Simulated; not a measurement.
# C2H7NSi: one molecule under many settings, part 2 of 2

Gaussian basis; the settings change from run to run. The steps go on from the part before.

**9. wB97/x2c-TZVPPall**

Set apart from the defaults: atoms shaken by 0.15 Å, a grid of angular degree 47, relativity set to none.

Contents of in.yaml:

```yaml
crystal:
  periodic: [false, false, false]
  atoms:
    - {symbol: C, position_ang: [-0.933753, 1.231475, 0.251235]}
    - {symbol: Si, position_ang: [-0.010015, 0.065572, -0.905825]}
    - {symbol: C, position_ang: [1.312555, -1.339828, 0.315747]}
    - {symbol: N, position_ang: [-0.043011, -1.756415, -0.336258]}
    - {symbol: H, position_ang: [-2.090280, 1.310389, -0.556484]}
    - {symbol: H, position_ang: [-1.334230, 1.342722, 1.412197]}
    - {symbol: H, position_ang: [-0.482974, 2.161537, -0.083610]}
    - {symbol: H, position_ang: [0.688125, 0.345098, -2.369051]}
    - {symbol: H, position_ang: [0.821771, -0.541969, 1.642222]}
    - {symbol: H, position_ang: [2.239890, -1.101862, 0.155509]}
    - {symbol: H, position_ang: [-0.571747, -2.199279, 0.312225]}
basis:
  gaussian: {orbitals: x2c-TZVPPall, final_grid: {core_spheres: 20, valence_spheres: 16, degree: 47}}
hamiltonian: {xc: {name: wB97}, pseudopotentials: {relativity: none}}
output: {forces: true}
```

On the command line:

```
$ dft run in.yaml --threads 2 --pin off --events-out ev --progress --plain --max-ram 4352MiB
```

Log:

```text
Functional definition: wB97
  name "wB97"
  cite "Chai & Head-Gordon, J. Chem. Phys. 128, 084106 (2008) doi:10.1063/1.2834918"
  cite "Becke, J. Chem. Phys. 107, 8554 (1997) doi:10.1063/1.475007"
  parameter omega = 0.4/bohr
  parameter cx1 = 1.13116
  parameter cx2 = -2.74915
  parameter cx3 = 12.0900
  parameter cx4 = -5.71642
  parameter css1 = -2.55352
  parameter css2 = 11.8926
  parameter css3 = -26.9452
  parameter css4 = 17.0927
  parameter cos1 = 3.99051
  parameter cos2 = -17.0066
  parameter cos3 = 1.07292
  parameter cos4 = 8.88211
  # The coefficients of nought are those of the uniform gas.
  exchange = spin_sum(e_x_unif_sr(omega)*poly(b97_u_x, 1, cx1, cx2, cx3, cx4)) + exact_x_lr(omega)
  correlation = spin_sum(e_c_pw_same_spin*poly(b97_u_same, 1, css1, css2, css3, css4))
      + integral(e_c_pw_opposite_spin*poly(b97_u_opposite, 1, cos1, cos2, cos3, cos4))
1230 factors; their error is unknown
404 factors; integrals over basis functions are off by at most 2.9e-5 eV
mean field evaluation 1: about -11539.6503 eV, gradient 5.2e1 eV
mean field evaluation 2: about -11538.4244 eV, gradient 5.8e1 eV
mean field evaluation 4: about -11546.4001 eV, gradient 3.1e0 eV
mean field evaluation 8: about -11546.4299 eV, gradient 9.9e-2 eV
mean field evaluation 16: about -11546.3976 eV, gradient 2.6e-4 eV
mean field -11546.39761018 eV, -424.3222857448 hartree, gradient 5.8e-5 eV, S^2 0.000000; 0 other end points of the search recorded, 0 dependent functions left out
the calculation of the forces begins
reference -11546.39759875 eV, -424.3222853247 hartree; 20, 20 occupied and 213, 213 virtual orbitals, 1230 factors
WARN: the results are in doubt because the basis set is contracted for relativity, which is off
Total energy: -11546.39759875 eV, -424.3222853247 hartree
Atom 0 at    -0.933753     1.231475     0.251235 Å, force    -4.611858     1.157697    -1.981448 eV/Å
Atom 1 at    -0.010015     0.065572    -0.905825 Å, force     2.664158    -4.957520     3.327690 eV/Å
Atom 2 at     1.312555    -1.339828     0.315747 Å, force   -11.895764     3.753433     3.291912 eV/Å
Atom 3 at    -0.043011    -1.756415    -0.336258 Å, force     5.529382     3.857497    -3.674582 eV/Å
Atom 4 at    -2.090280     1.310389    -0.556484 Å, force     3.225369    -0.089392     2.765913 eV/Å
Atom 5 at    -1.334230     1.342722     1.412197 Å, force     1.561267    -1.076647    -3.369148 eV/Å
Atom 6 at    -0.482974     2.161537    -0.083610 Å, force    -0.021209     0.730471     0.499563 eV/Å
Atom 7 at     0.688125     0.345098    -2.369051 Å, force    -1.568900    -0.193532     2.088335 eV/Å
Atom 8 at     0.821771    -0.541969     1.642222 Å, force     1.900443    -2.199112    -3.404764 eV/Å
Atom 9 at     2.239890    -1.101862     0.155509 Å, force     5.424760     0.243163    -1.753315 eV/Å
Atom 10 at    -0.571747    -2.199279     0.312225 Å, force    -2.207649    -1.226058     2.209844 eV/Å
Dipole moment:    -0.335190     0.599894    -0.200695 e Å
In doubt: the basis set is contracted for relativity, which is off
```

It took 7.5 s on 2 threads of Arm Neoverse V2, shared host; peak memory 0.39 GiB.

Largest force 12.901 eV/Å, dipole 3.44 D. The log holds a warning on this run.

**10. CAM-B3LYP/def2-TZVP**

Options: D4 dispersion.

Contents of in.yaml:

```yaml
crystal:
  periodic: [false, false, false]
  atoms:
    - {symbol: C, position_ang: [-1.036107, 1.301856, 0.023313]}
    - {symbol: Si, position_ang: [0.162001, 0.063827, -0.677748]}
    - {symbol: C, position_ang: [1.268491, -0.872368, 0.436584]}
    - {symbol: N, position_ang: [0.134896, -1.596138, -0.226086]}
    - {symbol: H, position_ang: [-1.988438, 1.272064, -0.512196]}
    - {symbol: H, position_ang: [-1.226722, 1.096969, 1.078725]}
    - {symbol: H, position_ang: [-0.638000, 2.316287, -0.063775]}
    - {symbol: H, position_ang: [0.496059, 0.326955, -2.096489]}
    - {symbol: H, position_ang: [1.173228, -0.684381, 1.506536]}
    - {symbol: H, position_ang: [2.252699, -1.244971, 0.163520]}
    - {symbol: H, position_ang: [-0.532707, -2.037098, 0.388116]}
basis:
  gaussian: {orbitals: def2-TZVP}
hamiltonian: {xc: {name: CAM-B3LYP}, dispersion: d4}
output: {forces: true}
```

Launched as before.

Log:

```text
Functional definition: CAM-B3LYP
  name "CAM-B3LYP"
  cite "Yanai, Tew & Handy, Chem. Phys. Lett. 393, 51 (2004) doi:10.1016/j.cplett.2004.06.011"
  cite "Iikura, Tsuneda, Yanai & Hirao, J. Chem. Phys. 115, 3540 (2001) doi:10.1063/1.1383587"
  cite "Becke, Phys. Rev. A 38, 3098 (1988) doi:10.1103/PhysRevA.38.3098"
  cite "Lee, Yang & Parr, Phys. Rev. B 37, 785 (1988) doi:10.1103/PhysRevB.37.785"
  cite "Vosko, Wilk & Nusair, Can. J. Phys. 58, 1200 (1980) doi:10.1139/p80-159"
  parameter alpha = 0.19
  parameter beta = 0.46
  parameter omega = 0.33/bohr
  parameter ac = 0.81
  # Exact exchange under (alpha + beta erf(omega r))/r, Becke's under what is left of 1/r.
  exchange = (1 - alpha - beta)*b88_x + beta*b88_x_sr(omega) + alpha*exact_x + beta*exact_x_lr(omega)
  correlation = (1 - ac)*vwn5_c + ac*lyp_c
1084 factors; their error is unknown
327 factors; integrals over basis functions are off by at most 1.6e-5 eV
mean field evaluation 1: about -11545.3155 eV, gradient 6.8e1 eV
mean field evaluation 2: about -11542.1190 eV, gradient 7.7e1 eV
mean field evaluation 4: about -11554.9723 eV, gradient 3.5e0 eV
mean field evaluation 8: about -11554.9988 eV, gradient 5.3e-2 eV
mean field evaluation 16: about -11555.0081 eV, gradient 3.8e-5 eV
mean field -11555.00813153 eV, -424.6387165681 hartree, gradient 3.8e-5 eV, S^2 0.000000; 0 other end points of the search recorded, 0 dependent functions left out
the calculation of the forces begins
reference -11555.00826342 eV, -424.6387214149 hartree; 20, 20 occupied and 152, 152 virtual orbitals, 1084 factors
Total energy: -11555.17731403 eV, -424.6449339101 hartree
Atom 0 at    -1.036107     1.301856     0.023313 Å, force     0.010295    -0.016732    -0.012690 eV/Å
Atom 1 at     0.162001     0.063827    -0.677748 Å, force     0.061123    -0.139248    -0.055323 eV/Å
Atom 2 at     1.268491    -0.872368     0.436584 Å, force     0.132814     0.138756     0.002923 eV/Å
Atom 3 at     0.134896    -1.596138    -0.226086 Å, force    -0.166673     0.106750     0.024889 eV/Å
Atom 4 at    -1.988438     1.272064    -0.512196 Å, force     0.056875     0.007116     0.039083 eV/Å
Atom 5 at    -1.226722     1.096969     1.078725 Å, force     0.004350     0.020163    -0.064156 eV/Å
Atom 6 at    -0.638000     2.316287    -0.063775 Å, force    -0.030258    -0.061957     0.008639 eV/Å
Atom 7 at     0.496059     0.326955    -2.096489 Å, force    -0.030871    -0.003329     0.139993 eV/Å
Atom 8 at     1.173228    -0.684381     1.506536 Å, force     0.005760    -0.047485    -0.076835 eV/Å
Atom 9 at     2.252699    -1.244971     0.163520 Å, force    -0.076291     0.020773     0.041700 eV/Å
Atom 10 at    -0.532707    -2.037098     0.388116 Å, force     0.032875    -0.024807    -0.048223 eV/Å
Dipole moment:    -0.228789     0.310597     0.209544 e Å
```

It took 3.6 s on 2 threads of Arm Neoverse V2, shared host; peak memory 0.42 GiB.

Largest force 0.199 eV/Å, dipole 2.11 D.

**11. All runs side by side**

| level | charge | multiplicity | geometry | functions | energy (eV) | time |
| --- | --- | --- | --- | --- | --- | --- |
| PBE0/def2-SVP | 0 | 1 | relaxed | 95 | -11542.257 | 1.8 s |
| rPW86-PBE/x2c-TZVPPall | 0 | 1 | relaxed | 233 | -11591.687 | 4.8 s |
| B97/aug-pcseg-2 | 0 | 3 | relaxed | 349 | -11549.784 | 3.1 min |
| wB97X/pcseg-2 | 0 | 1 | relaxed | 222 | -11556.008 | 4.3 s |
| PBE/x2c-TZVPPall | 0 | 1 | relaxed | 233 | -11566.165 | 3.4 s |
| PBE-QIDH/6-31G* | 0 | 1 | relaxed | 78 | -11542.150 | 3.1 s |
| wB97/6-31++G** | 1 | 2 | relaxed | 122 | -11545.242 | 9 s |
| wB97/x2c-TZVPPall | 0 | 1 | shaken | 233 | -11546.398 | 7.5 s |
| CAM-B3LYP/def2-TZVP | 0 | 1 | relaxed | 172 | -11555.177 | 3.6 s |

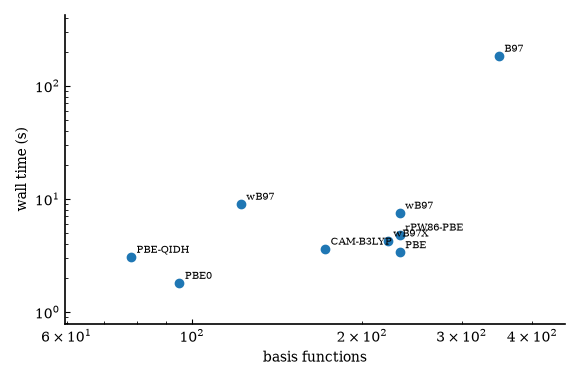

Wall time against the number of basis functions (shared host).

**12. Outcome**

What follows sums up all 2 parts.

| quantity | value |
| --- | --- |
| runs | 9 |
| quickest | PBE0/def2-SVP, 1.8 s |
| slowest | B97/aug-pcseg-2, 3.1 min |
| spread of total energies, same state and geometry | 49.5 eV |
| dipole, same state and geometry | 1.94 to 2.21 D |

**Reading.** B97/aug-pcseg-2 took 102 times as long as PBE0/def2-SVP. The jobs differ in tasks and options as well as level. Total energies at one charge and spin differ by 50 eV between levels, so only differences within one level mean anything. Some of these runs are scalar-relativistic and others not, which shifts the totals of all-electron atoms past neon by eV; core potentials, where a basis has them, take the core out of the total altogether. At the PBE0-D4/def2-TZVP geometry and in the same state, runs without warnings or point charges leave forces up to 0.51 eV/Å (PBE0/def2-SVP), against 12.9 eV/Å where the atoms were moved. At that geometry and state the dipole changes by 14 % between the lowest and highest value.
